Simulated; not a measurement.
# Direct or indirect: Bi2Se2S sheet (P3m1)

```
Bi Se S
1.0
     4.14433    0.00000    0.00000
     2.07216    3.58909    0.00000
     0.00000    0.00000   37.74024
Bi Se S
2 2 1
Direct
  0.66667 0.66667 0.35631
  0.33333 0.33333 0.25175
  0.00000 0.00000 0.30409
  0.33333 0.33333 0.39830
  0.66667 0.66667 0.21523
```

Method: PBE, independent particles, without spin-orbit coupling, line width 0.1 eV (Gaussian). The band structure gives a fundamental gap of 0.98 eV. The spectrum of vertical transitions near the edge:

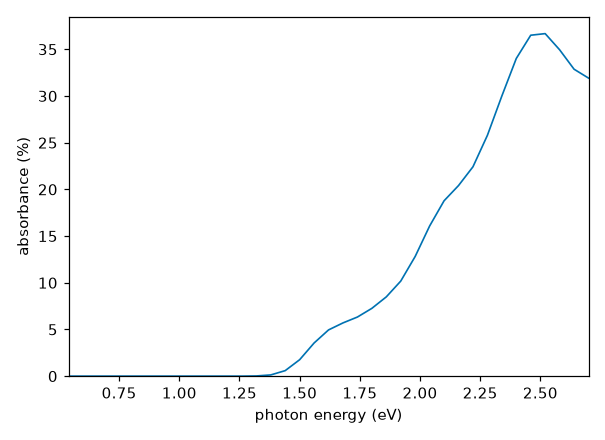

Q: Is the gap direct or indirect, and about where do vertical transitions set in?

A: Indirect, by the band path, whose least direct gap is 1.41 eV. The curves fit this: they stay near zero above 0.98 eV and rise only from about 1.4 eV, though a forbidden direct transition would look alike. Lines are broadened by 0.1 eV, which spreads the edge, and phonons, which would give weak absorption from the fundamental gap up, are left out.

Cells made by substitution are models, which may or may not match a known phase.

Measured cost of the runs behind these results (PBE, Bi2Se2S, 5 atoms, k-mesh 8×8×1, cutoff 420 eV), all on 4 threads of Intel Xeon Platinum 8375C at 2.90GHz (Ice Lake), shared host:

| run | dense mesh | wall time |
| --- | --- | --- |
| cell relaxation | – | 28 s |
| SCF and bands | – | 20 s |
| SCF and optical response | 12×12×1 | 2.9 min |

[Logs are printed without paths, hosts, clocks, repeated set-up lines and the standing remarks that a program may print on its own settings, such as how far it seeks lower states.]
